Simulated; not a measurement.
# How the lattice of CaF₂ takes up heat

Fluorite (CaF₂), cubic, space group Fm3̄m (No. 225), with a = 5.326 Å. The phonons behind the curve were computed with LDA from displaced atoms in supercells that cover an 8 × 8 × 8 mesh of wavevectors, at the computed lattice constants.

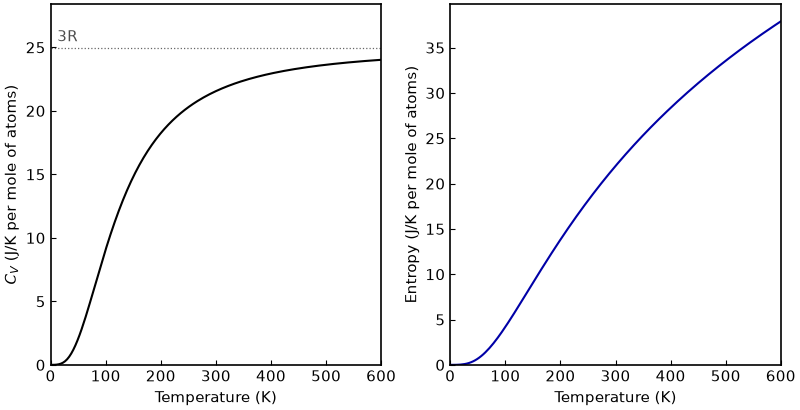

At 300 K the heat capacity is 21.6 J/K per mole of atoms, 86 % of the classical 3R = 24.9. It passes half of the classical value at 127 K. The highest phonon frequency is 487 cm⁻¹, which corresponds to 700 K: far below that temperature the stiffest modes are hardly excited. The vibrational entropy at 300 K is 21.9 J/K per mole of atoms. The calculation is harmonic and at constant volume, so a measured heat capacity at constant pressure lies somewhat higher at high temperature.

Cost of the run (finite-displacement phonons and thermal conductivity, LDA, CaF2, 3 atoms in the unit cell, k-mesh 8×8×8, cutoff 420 eV, q-mesh 8×8×8, third-order supercell 4×4×4, dense mesh 21×21×21): 12 min of wall time on 1 × NVIDIA GB200 (shared by up to 2 runs) with 18 threads of Arm Neoverse V2, shared host.
